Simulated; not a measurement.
# CaAs2Pd2 (I4/mmm): electron–phonon coupling and resistivity

Question: is the lattice of CaAs2Pd2 (I4/mmm) stable, and if so, what are its coupling constant and resistivity?

Method: DFT PBEsol, scalar-relativistic, plane waves, PAW.

The experiments to compare with:

For CaPd2As2 (PdAs flux-grown single crystal), “Superconducting and Normal State Properties of APd2As2 (A = Ca, Sr, Ba) Single Crystals” (2013, arxiv:1304.7148) gives, by low-temperature heat capacity: Sommerfeld coefficient γ (normal-state gamma per mol formula unit) 6.52 ± 0.02 mJ/(mol K²).

## 1. The structure

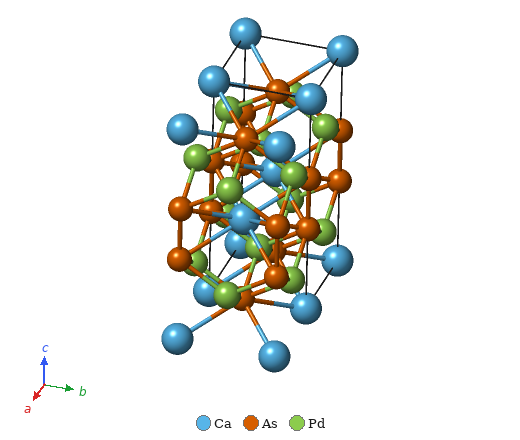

Start, viewed slightly off an axis; calcium blue, arsenic orange, palladium green. 2×1×1 cells are drawn. This picture shows the conventional cell, with its axes. Some periodic images of atoms are drawn too.

## 2. Relaxation

Lattice constant and positions set the bands and the force constants, so the cell is relaxed first.

File input.yaml:

```yaml
crystal:
  lattice:
    - [-2.1548951894, 2.1548951894, 5.1133625126]
    - [2.1548951894, -2.1548951894, 5.1133625126]
    - [2.1548951894, 2.1548951894, -5.1133625126]
  atoms:
    - { symbol: Ca, position: [0.0, 0.0, 0.0] }
    - { symbol: As, position: [0.37974732, 0.37974732, 0.0] }
    - { symbol: As, position: [0.62025268, 0.62025268, 0.0] }
    - { symbol: Pd, position: [0.75, 0.25, 0.5] }
    - { symbol: Pd, position: [0.25, 0.75, 0.5] }
kpoints:
  mp_grid: { grid: [8, 8, 8] }
hamiltonian:
  xc: pbesol
scf:
  occupations: { method: gaussian, width: 0.1 }
output:
  forces: true
  stress: true
  eigenvalues: true
relax:
  adjacent_minimum: "off"
  f_tol: 0.005
  max_steps: 80
  cell: { stress_tol: 0.05 }
```

The run is started by

```console
dft run input.yaml --threads 16 --pin off --max-ram 61440MiB --backend cuda --events-out ev --progress --plain --runs-dir out
```

Numbers of over 12 decimals in the logs are rounded to 6 here.

Log:

```text
Engine: dft, aarch64-unknown-linux-gnu
Pseudopotentials: kind: paw
Pseudopotential: Ca, paw, valence charge 10, recommended cutoff 420 eV (normal), Ca.paw
Pseudopotential: As, paw, valence charge 15, recommended cutoff 420 eV (normal), As.paw
Pseudopotential: Pd, paw, valence charge 18, recommended cutoff 420 eV (normal), Pd.paw
Functional definition: PBEsol
  exchange = pbesol_x
  correlation = pbesol_c
[...]
Crystal: 5 atoms, lattice volume = 94.977 Å³
Basis set: ecut = 420 eV, 1857 PW (Γ), exchange–correlation on 80×80×80 points (8 copies of the dense FFT grid, shifted against one another)
Bands: 46, of which v1, the nominal top of the filled ones, is band 38 counted from 1 (37 counted from 0)
Symmetry: 16 space group operations
Space group: I4/mmm (ITA 139), of the structure as read, at distance tolerance 4.6e-5 Å
k-points: 59 of 512
Non-local potential: Ca, projectors of the file, l = 0: 3, l = 1: 2, l = 2: 2
Non-local potential: As, projectors of the file, l = 0: 2, l = 1: 2, l = 2: 3, l = 3: 1
Non-local potential: Pd, projectors of the file, l = 0: 2, l = 1: 2, l = 2: 2, l = 3: 1
PAW form: soft (Blöchl's): semilocal exchange-correlation on the pseudo side does not see the compensation charge
PAW frozen core: Ca, regenerated for the run's functional, and the local potential with it (the file was generated under x = pbe(κ = 0.804, μ = 0.219515), c = pbe(β = 0.066725))
PAW frozen core: As, regenerated for the run's functional, and the local potential with it (the file was generated under x = pbe(κ = 0.804, μ = 0.219515), c = pbe(β = 0.066725))
PAW frozen core: Pd, regenerated for the run's functional, and the local potential with it (the file was generated under x = pbe(κ = 0.804, μ = 0.219515), c = pbe(β = 0.066725))
PAW one-centre angular grid: Ca, 110 points (default); XC on 64 Gauss nodes
PAW one-centre angular grid: As, 590 points (default); XC on 64 Gauss nodes
PAW one-centre angular grid: Pd, 590 points (default); XC on 64 Gauss nodes
Initial density: superposition of atomic densities (neutral atoms: chi_scale 0, normalization atom), corrected by the library's trained network
Initial wavefunctions: pseudopotential atomic-orbital guess
[...]
Functional: x = pbesol(κ = 0.804, μ = 0.123457), c = pbesol(β = 0.046)
SCF iter   1: F=—  HF=-25236.896271 eV  |F-HF|=—  |Δ(HF+E_count)|=         —  Δρ=6.10e-3  dr2=3.69e-2  ethr=1.77e-3  ⟨swp⟩=7.3  Hψ=11081  notcnv=0
preconditioner: auto → Kerker (q_TF=auto, 2.629 Å⁻¹)  [metal: Δε(μ)=0.045 eV  Ē_g=10.294 eV  σ=0.100 eV  W_gap=0.25  n_scr=32 (ndim 8)  ℏωp=23.5 eV  f_vac=0.000  D(μ)=1.51/eV (n_scr^D=10)]
SCF iter   2: F=—  HF=-25236.888570 eV  |F-HF|=—  |Δ(HF+E_count)|=   7.70e-3  Δρ=2.39e-3  dr2=6.46e-3  ethr=4.86e-5  ⟨swp⟩=2.8  Hψ=5223  notcnv=0
[...]
SCF iter   8: F=-25236.887529 eV  HF=-25236.887529 eV  |F-HF|=1.42e-8  |Δ(HF+E_count)|=   6.89e-8  Δρ=3.10e-6  dr2=2.17e-8  ethr=1.32e-10  ⟨swp⟩=8.1  Hψ=11105  notcnv=0
SCF 1 converged in 8 iterations: F = -25236.887529 eV  dr2 = 2.17e-8
  greatest PAW one-centre occupation: 0.999 electrons in one spin orbital (limit 2), on the As atom at site 2 (counted from 0), in its partial waves of l = 2
relax step   1: F+E_penalty+E_count = -25236.88752876 eV  Δ(F+E_penalty+E_count) = +0.000e0 eV  max|allowed force component| = 2.378e-1 eV/Å  Δτ_max = 0.0000 Å  P = -2.741 GPa  Ω = 94.977 Å³  (8 SCF iters, dr2 threshold 1.00e-7 eV, accepted)
[...]
Crystal: 5 atoms, lattice volume = 92.054 Å³
Basis set: ecut = 420 eV, 1793 PW (Γ), exchange–correlation on 80×80×80 points (8 copies of the dense FFT grid, shifted against one another)
[...]
iter 1 solved again at ethr=1.19e-4 eV; its pass at ethr=3.10e-3 eV (dr2=9.05e-2 eV) is discarded
SCF iter   1: F=—  HF=-25236.927371 eV  |F-HF|=—  |Δ(HF+E_count)|=         —  Δρ=6.36e-3  dr2=9.09e-2  ethr=1.19e-4  ⟨swp⟩=1.0  Hψ=12316  notcnv=0
preconditioner: auto → Kerker (q_TF=auto, 2.643 Å⁻¹)  [metal: Δε(μ)=0.052 eV  Ē_g=10.415 eV  σ=0.100 eV  W_gap=0.28  n_scr=32 (ndim 8)  ℏωp=23.9 eV  f_vac=0.000  D(μ)=1.28/eV (n_scr^D=2)]
[...]
SCF 2 converged in 7 iterations: F = -25236.909970 eV  dr2 = 2.01e-7
relax step   2: F+E_penalty+E_count = -25236.90996983 eV  Δ(F+E_penalty+E_count) = -2.244e-2 eV  max|allowed force component| = 4.839e-2 eV/Å  Δτ_max = 0.0066 Å  P = +0.579 GPa  Ω = 92.054 Å³  energy of the carried Pulay correction = +4.917e-4 eV  (7 SCF iters, dr2 threshold 5.00e-7 eV, accepted)
[...]
SCF 3 converged in 6 iterations: F = -25236.911045 eV  dr2 = 1.24e-7
relax step   3: F+E_penalty+E_count = -25236.91104511 eV  Δ(F+E_penalty+E_count) = -1.075e-3 eV  max|allowed force component| = 5.462e-3 eV/Å  Δτ_max = 0.0005 Å  P = -0.033 GPa  Ω = 92.573 Å³  energy of the carried Pulay correction = +4.032e-4 eV  (6 SCF iters, dr2 threshold 5.00e-7 eV, accepted)
[...]
relax step   4: F+E_penalty+E_count = -25236.91109682 eV  Δ(F+E_penalty+E_count) = -5.171e-5 eV  max|allowed force component| = 2.917e-3 eV/Å  Δτ_max = 0.0009 Å  P = -0.015 GPa  Ω = 92.571 Å³  energy of the carried Pulay correction = +4.036e-4 eV  (6 SCF iters, dr2 threshold 3.07e-8 eV, accepted)
[...]
SCF 5 converged in 6 iterations: F = -25236.910667 eV  dr2 = 3.27e-12
[...]
relax step   5: F+E_penalty+E_count = -25236.91066730 eV  Δ(F+E_penalty+E_count) = +4.295e-4 eV  max|allowed force component| = 2.839e-3 eV/Å  Δτ_max = 0.0000 Å  P = -0.011 GPa  Ω = 92.571 Å³  stress off target by 3.54e-2 GPa  SCF on the basis re-selected at this cell (its energy is not comparable with the rows above)  (6 SCF iters)
[...]
SCF converged after 6 iterations
Free energy (F): -25236.910667 eV
Harris-Foulkes:  -25236.910667 eV  (|F-HF|=3.64e-12)
Internal energy: -25236.903838 eV  (E = F + TS)
E sigma→0 (E₀):  -25236.907253 eV
Entropy (-TS):   -0.006829 eV (-1.366 meV/atom)
Fermi energy:    14.095191 eV
--- Per-component energies (eV) ---
  E_band       = -950.950022
  E_kinetic    = 1517.471798
  E_local      = -8898.058255  (includes V_loc(G=0)·N_el)
  E_nonlocal   = -830.295502
  E_hartree    = 4141.647440
  E_xc         = -631.042795
  E_vxc        = -754.624673  (∫ρ·V_xc dr)
  E_paw        = -11796.737204  (= ΣΔE_a)
  E_vpaw       = -268.738828  (= ΣTr[D̂ρ^β])
  E_aug_tail   = 0.000443  (compensation charges beyond the density's cutoff)
  E_ewald      = -8742.546463
  E_core_change = 2.656700  (= ΣΔE_core)
  E_smearing   = -0.006829  (= −TS)
  E_closure    = 0.000000  (closes the sum)
  Σ components = -25236.910667   (vs F -25236.910667, Δ=0.00e0)
--- Forces (eV/Å), atoms counted from 1 ---
  atom   1  Ca    -0.00000000    -0.00000000     0.00000000
  atom   2  As     0.00000000     0.00000000    -0.00283855
  atom   3  As     0.00000000     0.00000000     0.00283855
  atom   4  Pd    -0.00000000    -0.00000000     0.00000000
  atom   5  Pd     0.00000000    -0.00000000     0.00000000
  max |Σ_I F_I| component: 3.12e-17 eV/Å
--- Stress (GPa, compression-positive) ---
        0.000560       0.000000       0.000000
        0.000000       0.000560      -0.000000
        0.000000       0.000000      -0.035351
  P = ⅓ Tr σ = -0.0114 GPa (-0.114 kbar)
--- Band table (eV; the first three rows and the last of 59) ---
  k-point 0: bands = [... 34 lower, 12.6762, 12.6762, 12.7416, 14.5709, 14.5709, 14.8239, 15.7290, 17.5133, ... 4 higher]
  k-point 1: bands = [... 34 lower, 11.7776, 12.4554, 13.2610, 13.6435, 14.0677, 16.0993, 16.3107, 17.6483, ... 4 higher]
  k-point 2: bands = [... 34 lower, 11.5499, 11.9025, 12.8641, 13.3790, 13.6126, 16.8927, 17.3393, 17.5895, ... 4 higher]
  k-point 58: bands = [... 34 lower, 12.3483, 12.7415, 13.7172, 14.7935, 15.4969, 15.9622, 16.7128, 16.7128, ... 4 higher]
--- Relaxed structure (4 steps of the walk, 4 accepted, 1 SCFs on fresh bases) ---
  F+E_penalty+E_count = -25236.91066730 eV   max|allowed force component| = 2.839e-3 eV/Å   (the final SCF, on the basis selected at the relaxed cell)
  cell:  # Å, volume = 92.5715 Å³
    - [-2.139201, 2.139201, 5.057245]
    - [2.139201, -2.139201, 5.057245]
    - [2.139201, 2.139201, -5.057245]
  atoms:
    - { symbol: Ca, position: [0, 0, 0] }
    - { symbol: As, position: [0.378968, 0.378968, 0] }
    - { symbol: As, position: [0.621032, 0.621032, 0] }
    - { symbol: Pd, position: [0.750000, 0.250000, 0.500000] }
    - { symbol: Pd, position: [0.250000, 0.750000, 0.500000] }
```

Wall time 4.5 s (1 × NVIDIA GB200 with 16 threads of Arm Neoverse V2, shared host); peak memory 1.1 GiB.

Relaxation path:

| step | energy less that of the first step (eV) | largest force component (eV/Å) | pressure (GPa) | volume (Å³) |
| --- | --- | --- | --- | --- |
| 1 | 0.0000 | 0.2377 | -2.74 | 94.98 |
| 2 | -0.0224 | 0.0484 | 0.58 | 92.05 |
| 3 | -0.0235 | 0.0055 | -0.03 | 92.57 |
| 4 | -0.0236 | 0.0029 | -0.01 | 92.57 |
| 5 | -0.0231 | 0.0028 | -0.01 | 92.57 |

The log counts 1 steps on a newly chosen plane-wave basis, not all of them marked here; energy and pressure can jump at such steps.

The run keeps the 16 symmetry operations that it works with, so distortions that break them were not tested.

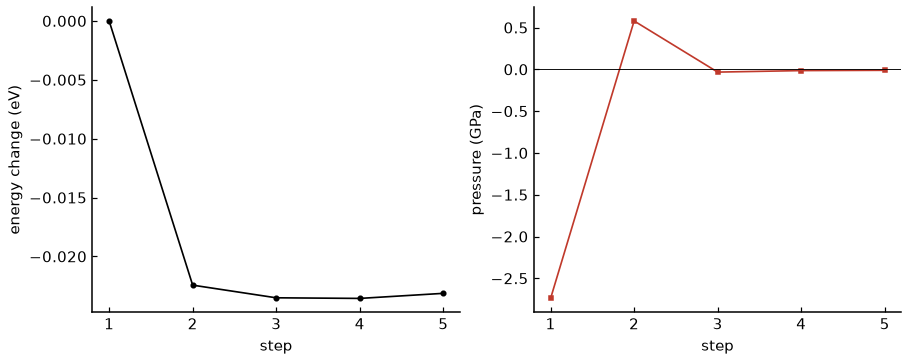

Energy and pressure along the relaxation.

| conventional cell, symmetrised | before | after | change |
| --- | --- | --- | --- |
| a (Å) | 4.310 | 4.278 | -0.7 % |
| b (Å) | 4.310 | 4.278 | -0.7 % |
| c (Å) | 10.227 | 10.114 | -1.1 % |
| volume (Å³/atom) | 19.00 | 18.51 | -2.5 % |

The relaxed structure:

```xyz
5
Lattice="-2.1392 2.1392 5.0572 2.1392 -2.1392 5.0572 2.1392 2.1392 -5.0572" Properties=species:S:1:pos:R:3 pbc="T T T"
Ca    0.0000    0.0000    0.0000
As    0.0000    0.0000    3.8331
As    0.0000    0.0000    6.2814
Pd    0.0000    2.1392    2.5286
Pd    2.1392    0.0000    2.5286
```

This step gave:

```
pressure          : -0.01141 GPa
volume per atom   : 18.51 Å³/atom
metallic on mesh  : yes
gap on the k-mesh : 0 eV
```

The largest force is now 0.0028 eV/Å and the largest stress component 0.035 GPa.

## 3. Tight relaxation

Phonons are second derivatives about the minimum, so the remaining forces must be small: the thresholds are tightened.

File input.yaml:

```yaml
crystal:
  lattice:
    - [-2.1392009776, 2.1392009776, 5.0572445993]
    - [2.1392009776, -2.1392009776, 5.0572445993]
    - [2.1392009776, 2.1392009776, -5.0572445993]
  atoms:
    - { symbol: Ca, position: [0.0, 0.0, 0.0] }
    - { symbol: As, position: [0.3789675104, 0.3789675104, 0.0] }
    - { symbol: As, position: [0.6210324896, 0.6210324896, 0.0] }
    - { symbol: Pd, position: [0.75, 0.25, 0.5] }
    - { symbol: Pd, position: [0.25, 0.75, 0.5] }
kpoints:
  mp_grid: { grid: [10, 10, 10] }
hamiltonian:
  xc: pbesol
scf:
  occupations: { method: methfessel_paxton, width: 0.2 }
output:
  forces: true
  stress: true
  eigenvalues: true
relax:
  adjacent_minimum: "off"
  f_tol: 0.001
  max_steps: 60
  cell: { stress_tol: 0.01 }
```

Log:

```text
[the first part of the log is left out]
  E_core_change = 2.656700  (= ΣΔE_core)
  E_smearing   = 0.002261  (= −TS)
  E_closure    = 0.000000  (closes the sum)
  Σ components = -25236.903570   (vs F -25236.903570, Δ=0.00e0)
--- Forces (eV/Å), atoms counted from 1 ---
  atom   1  Ca    -0.00000000     0.00000000    -0.00000000
  atom   2  As     0.00000000     0.00000000     0.00077176
  atom   3  As     0.00000000     0.00000000    -0.00077176
  atom   4  Pd    -0.00000000    -0.00000000     0.00000000
[...]
P = ⅓ Tr σ = -0.0000 GPa (-0.000 kbar)
--- Band table (eV; the first three rows and the last of 102) ---
[...]
--- Relaxed structure (3 steps of the walk, 3 accepted, 1 SCFs on fresh bases) ---
[...]
cell:  # Å, volume = 92.6425 Å³
    - [-2.138625, 2.138625, 5.063854]
    - [2.138625, -2.138625, 5.063854]
    - [2.138625, 2.138625, -5.063854]
  atoms:
    - { symbol: Ca, position: [0, 0, 0] }
    - { symbol: As, position: [0.378951, 0.378951, 0] }
    - { symbol: As, position: [0.621049, 0.621049, 0] }
    - { symbol: Pd, position: [0.75, 0.25, 0.5] }
    - { symbol: Pd, position: [0.25, 0.75, 0.5] }
```

Elapsed: 4.1 s, on 1 × NVIDIA GB200 with 16 threads; peak memory 1.1 GiB.

Relaxation path:

| step | energy less that of the first step (eV) | largest force component (eV/Å) | pressure (GPa) | volume (Å³) |
| --- | --- | --- | --- | --- |
| 1 | 0.0000 | 0.0126 | 0.08 | 92.57 |
| 2 | 0.0000 | 0.0046 | 0.00 | 92.64 |
| 3 | 0.0000 | 0.0008 | 0.00 | 92.64 |
| 4 | -0.0001 | 0.0008 | 0.00 | 92.64 |

The log counts 1 steps on a newly chosen plane-wave basis, not all of them marked here; energy and pressure can jump at such steps.

| conventional cell, symmetrised | before | after | change |
| --- | --- | --- | --- |
| a (Å) | 4.278 | 4.277 | -0.0 % |
| b (Å) | 4.278 | 4.277 | -0.0 % |
| c (Å) | 10.114 | 10.128 | +0.1 % |
| volume (Å³/atom) | 18.51 | 18.53 | +0.1 % |

Final coordinates:

```xyz
5
Lattice="-2.1386 2.1386 5.0639 2.1386 -2.1386 5.0639 2.1386 2.1386 -5.0639" Properties=species:S:1:pos:R:3 pbc="T T T"
Ca    0.0000    0.0000    0.0000
As    0.0000    0.0000    3.8379
As    0.0000    0.0000    6.2898
Pd    0.0000    2.1386    2.5319
Pd    2.1386    0.0000    2.5319
```

Numbers from this step:

```yaml
pressure: -2.29e-5 GPa
volume_per_atom: 18.53 Å³/atom
```

The largest force is now 7.7e-4 eV/Å and the largest stress component 0.0016 GPa, small enough for phonons.

(Part 1 of 3 ends here.)

[Logs are printed without paths, hosts, clocks, repeated set-up lines and the standing remarks that a program may print on its own settings, such as how far it seeks lower states.]

[Hosts, paths, dates, database ids (printed as entryN), source tags and the programs' standing remarks are cut or masked in the printed files.]
